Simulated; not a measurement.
# CsMgBr₃ seen along its three axes

CsMgBr₃ (space group P6₃/mmc, No. 194); a = 7.549 Å and c = 6.473 Å. Cell and atoms were relaxed with PBEsol.

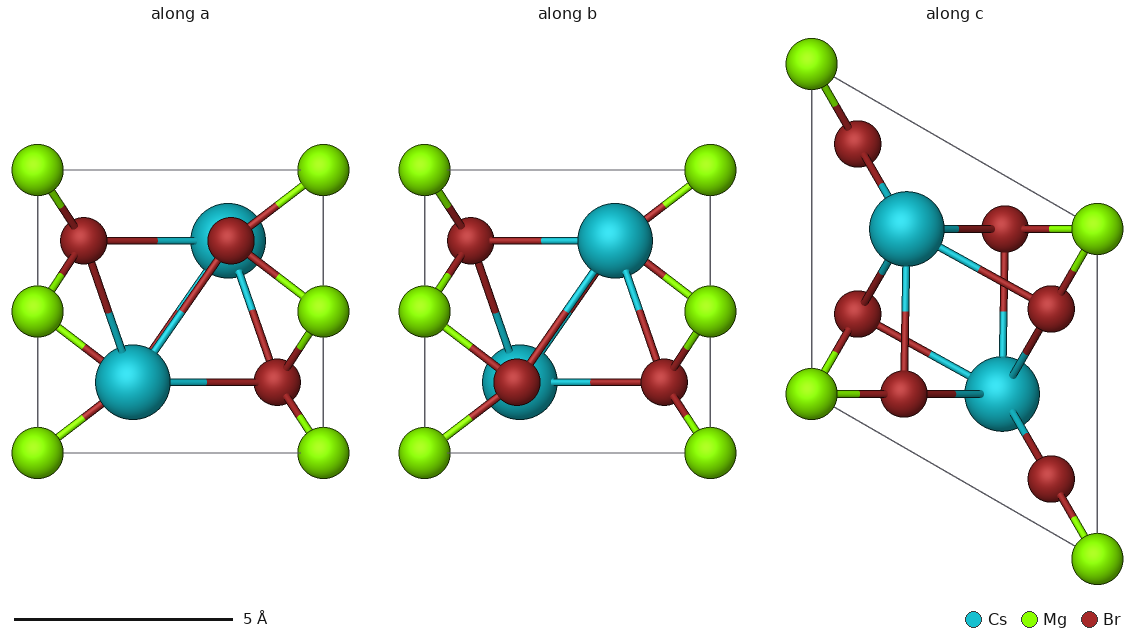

Down c the outline of the cell is a rhombus with angles of 60° and 120°, 7.55 Å on a side. The other two views show the cell's height c = 6.47 Å.

Atoms that lie behind one another merge in such a view: the 20 balls drawn show at 11 places down a, 11 places down b and 12 places down c.

Measured cost: 55 s on 1 thread of Arm Neoverse V2, shared host (cell relaxation, PBEsol, CsMgBr3, 10 atoms, k-mesh 4×4×4, cutoff 420 eV).
